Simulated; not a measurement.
# BLYP/cc-pVDZ run of C4H4N2 (pyrazine)

What is the vertical ionisation energy of C4H4N2 (pyrazine) at BLYP/cc-pVDZ? 

The calculation is run with an electronic-structure code.

54 further runs of the same task are left out: 54 set aside as unsound or not needed.

**What is known from experiment.**

Pyrazine is a planar aromatic ring with two nitrogen atoms opposite each other, whose lone pairs (n) lie in the ring plane and whose π orbitals extend above and below it.

X-ray absorption of the vapour probes the empty orbitals from the 1s levels. At the carbon K-edge, the ground state has pre-edge peaks at 285.3 eV (1s → 1π*) and 285.8 eV (1s → 2π*), a σ*/Rydberg shoulder near 288.2 eV and a 3π* peak near 289.1 eV [2]. At the nitrogen K-edge, the 1π* and 3π* peaks lie at 398.7 and 402.9 eV [2]. The pre-edge positions come from earlier synchrotron work, to which the energy scale was aligned [2]. The 1π*–3π* separations, 3.8 eV for carbon and 4.2 eV for nitrogen, are unaffected by a uniform offset. A non-relativistic calculation should place the absolute energies too low, by roughly 0.1 eV for carbon and 0.2 eV for nitrogen.

Excitation at 266 nm opens vacancies in the π and n orbitals, giving transient bands assigned with the help of calculated spectra [2]:

- **¹B₂u (ππ*):** C 1s → π at 281.4 eV, seen only in about the first 50 fs [2].
- **¹B₃u (nπ*):** C 1s → π* at 287.2 eV; N 1s → n, 1π* and 3π* near 395.3, 397.6 and 401 eV [2].
- **¹Au (nπ*):** C 1s → π* at 284.2 eV; N 1s → n and 1π* at about 396.4 and 399.5 eV [2].

A carbon 1s → n band centred at 282.2 eV, initially broad, is shared by both nπ* states [2]. These bands belong to moving molecules, so a spectrum computed at one fixed geometry is not their direct counterpart.

The ring mode Q6a in S₁ (¹B₃u) appears as quantum beats in time-resolved photoelectron imaging of a molecular beam. Their Fourier transform gives 560 ± 40 cm⁻¹ for pyrazine-h4 and 550 ± 40 cm⁻¹ for pyrazine-d4, assigned by agreement with the known S₁ frequencies [1]. The difference lies well within the uncertainties and does not determine the isotope shift.

Sources

[1] "Ultrafast Internal Conversion of Aromatic Molecules Studied by Photoelectron Spectroscopy using Sub-20 fs Laser Pulses" (2014, doi:10.3390/molecules19022410)
[2] "Electronic dynamics created at conical intersections and its dephasing in aqueous solution" (2024, doi:10.1038/s41567-024-02703-w)

This is context; the session makes no direct comparison.

### Step 1. The system as given

C4H4N2: 10 atoms, total charge 0, spin state singlet. SMILES: `c1cnccn1`. Geometry: relaxed at PBE0-D4/def2-TZVP.

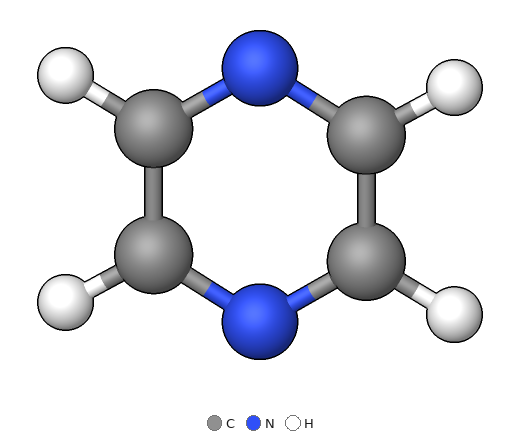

Viewed from a chosen angle; carbon grey, nitrogen blue, hydrogen white.

### Step 2. The energy at BLYP/cc-pVDZ

Contents of input.yaml:

```yaml
crystal:
  periodic: [false, false, false]
  atoms:
    - {symbol: C, position_ang: [0.476600, -0.947700, -0.800200]}
    - {symbol: C, position_ang: [-0.498600, -1.217100, 0.150600]}
    - {symbol: "N", position_ang: [-0.972600, -0.276100, 0.956700]}
    - {symbol: C, position_ang: [-0.460000, 0.937500, 0.800700]}
    - {symbol: C, position_ang: [0.515200, 1.206900, -0.150000]}
    - {symbol: "N", position_ang: [0.989300, 0.265900, -0.956100]}
    - {symbol: H, position_ang: [0.851400, -1.732600, -1.450700]}
    - {symbol: H, position_ang: [-0.905400, -2.218000, 0.262200]}
    - {symbol: H, position_ang: [-0.834800, 1.722400, 1.451200]}
    - {symbol: H, position_ang: [0.922000, 2.207800, -0.261700]}
basis:
  gaussian:
    orbitals: cc-pVDZ
accuracy: high
output:
  orbitals: {seedname: orbitals}
hamiltonian:
  xc: {name: BLYP}
```

Launch:

```
$ dft run input.yaml --threads 1 --pin off --max-ram 3480MiB --events-out events.jsonl --progress --plain --runs-dir runs
```

Log:

```text
Warning: RAYON_NUM_THREADS=1 ignored (pool sized by the plan → 1); use --threads N
Functional definition: BLYP
  name "BLYP"
  parameter beta = 0.0042
  parameter a = 0.04918
  parameter b = 0.132
  parameter c = 0.2533
  parameter d = 0.349
  exchange = b88_x(beta = beta)
  correlation = lyp_c(a = a, b = b, c = c, d = d)
2505 factors; integrals over basis functions are off by at most 3.2e-9 eV
mean field evaluation 1: about -7182.6596 eV, gradient 5.3e1 eV
mean field evaluation 2: about -7177.2110 eV, gradient 7.3e1 eV
mean field evaluation 4: about -7190.1477 eV, gradient 5.7e0 eV
mean field evaluation 8: about -7190.2160 eV, gradient 1.3e-2 eV
mean field evaluation 16: about -7190.2160 eV, gradient 7.3e-6 eV
mean field -7190.21601306 eV, -264.2355647765 hartree, gradient 2.5e-8 eV, S^2 0.000000; 0 other end points of the search recorded, 0 dependent functions left out
reference -7190.21606954 eV, -264.2355668522 hartree; 21, 21 occupied and 83, 83 virtual orbitals, 2505 factors
Total energy: -7190.21606954 eV, -264.2355668522 hartree
```

It took 4.8 s on 1 thread of Intel Xeon 6975P-C (Granite Rapids), shared host; peak memory 0.32 GiB.

### Step 3. The doublet cation

Contents of job.yaml:

```yaml
crystal:
  periodic: [false, false, false]
  atoms:
    - {symbol: C, position_ang: [0.476600, -0.947700, -0.800200]}
    - {symbol: C, position_ang: [-0.498600, -1.217100, 0.150600]}
    - {symbol: N, position_ang: [-0.972600, -0.276100, 0.956700]}
    - {symbol: C, position_ang: [-0.460000, 0.937500, 0.800700]}
    - {symbol: C, position_ang: [0.515200, 1.206900, -0.150000]}
    - {symbol: "N", position_ang: [0.989300, 0.265900, -0.956100]}
    - {symbol: H, position_ang: [0.851400, -1.732600, -1.450700]}
    - {symbol: H, position_ang: [-0.905400, -2.218000, 0.262200]}
    - {symbol: H, position_ang: [-0.834800, 1.722400, 1.451200]}
    - {symbol: H, position_ang: [0.922000, 2.207800, -0.261700]}
basis:
  gaussian:
    orbitals: cc-pVDZ
accuracy: high
magnetization:
  spin_polarized: true
  initial_magnetization: 1
total_charge: 1
output: {orbitals: {seedname: orbitals}}
hamiltonian:
  xc: {name: BLYP}
```

Launch:

```
$ dft run job.yaml --threads 1 --pin off --max-ram 3480MiB --events-out events.jsonl --progress --plain --runs-dir runs
```

Log, cut to the lines that bear on the results:

```text
Warning: RAYON_NUM_THREADS=1 ignored (pool sized by the plan → 1); use --threads N
[... 9 set-up lines as earlier in the session ...]
2503 factors; integrals over basis functions are off by at most 3.2e-9 eV
mean field evaluation 1: about -7171.5833 eV, gradient 4.3e1 eV
mean field evaluation 2: about -7168.0614 eV, gradient 5.3e1 eV
mean field evaluation 4: about -7181.4272 eV, gradient 5.3e0 eV
mean field evaluation 8: about -7181.5376 eV, gradient 8.9e-2 eV
mean field evaluation 16: about -7181.5377 eV, gradient 2.3e-5 eV
mean field evaluation 32: about -7181.4807 eV, gradient 3.6e0 eV
mean field -7181.53768337 eV, -263.9166420428 hartree, gradient 3.0e-8 eV, S^2 0.751902; 1 other end points of the search recorded, 0 dependent functions left out
reference -7181.53773238 eV, -263.9166438439 hartree; 21, 20 occupied and 83, 84 virtual orbitals, 2503 factors
Total energy: -7181.53773238 eV, -263.9166438439 hartree
```

Run time: 7.5 s. Hardware: 1 thread of Intel Xeon 6975P-C (Granite Rapids), shared host; peak memory 0.39 GiB.

### Step 4. What came out

At BLYP/cc-pVDZ:

```
                                          quantity          value
                      singlet C4H4N2: total energy  -264.23557 Eh
                       singlet C4H4N2: HOMO energy       -5.36 eV
                       singlet C4H4N2: LUMO energy       -2.01 eV
                     singlet C4H4N2: HOMO–LUMO gap        3.35 eV
                      doublet cation: total energy  -263.91664 Eh
doublet cation: HOMO energy (highest over α and β)      -12.94 eV
 doublet cation: LUMO energy (lowest over α and β)      -12.01 eV
                              doublet cation: ⟨S²⟩          0.752
vertical ionisation energy (to the doublet cation)       8.678 eV
```

What this shows: Removing an electron at fixed nuclei costs 8.68 eV (837 kJ/mol). The negative HOMO energy of the first species, 5.36 eV, lies 3.32 eV below that difference.
